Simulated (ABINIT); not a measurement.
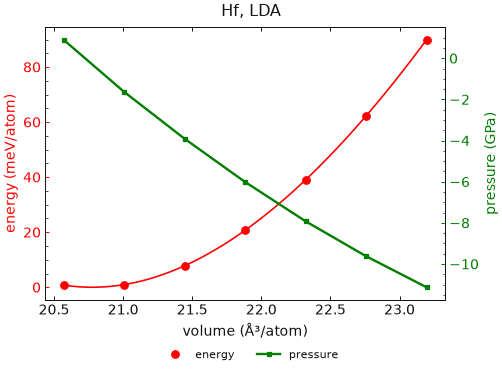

The plot gives the computed energy and pressure against volume for Hf, space group Fm-3m (No. 225).

The given structure:
```cif
data_structure
_symmetry_space_group_name_H-M 'P 1'
_symmetry_Int_Tables_number 1
_cell_length_a 3.1396
_cell_length_b 3.1396
_cell_length_c 3.1396
_cell_angle_alpha 60.000
_cell_angle_beta 60.000
_cell_angle_gamma 60.000
_cell_volume 21.88
loop_
_atom_site_label
_atom_site_type_symbol
_atom_site_fract_x
_atom_site_fract_y
_atom_site_fract_z
_atom_site_occupancy
Hf1 Hf 0.00000 0.00000 0.00000 1
```

Method: plane-wave DFT, no spin polarisation; energies at scaled volumes of the given cell, shape and fractions fixed, counted from the fit's minimum, third-order Birch-Murnaghan fit (ABINIT 10.8.3). Level: LDA.

k mesh 10×10×10; occupations Fermi–Dirac; smearing width 0.05 eV; potentials JTH PAW LDA v2.0; wave cutoff 462.6 eV; program settings ecut fine grid 925.187 eV.

Question: Give the fitted equation-of-state parameters.

Answer: A third-order Birch–Murnaghan fit gives V0 = 20.78 Å³/atom, B0 = 122 GPa and B′ = 3.9.

Question: Read off the course of the pressure.

Answer: It falls from 0.90 GPa at volume 20.57 Å³/atom to −11.13 GPa at 23.20 Å³/atom, and changes sign near 20.72 Å³/atom.

Limits of the calculation: pressures at fixed basis lie under the slope of the energies.

Cost: the LDA equation of state behind this took 34 s of wall time on one thread of Arm Neoverse V1. Command: `abinit run.abi > log 2>&1`. The host was shared, so the time is rough.
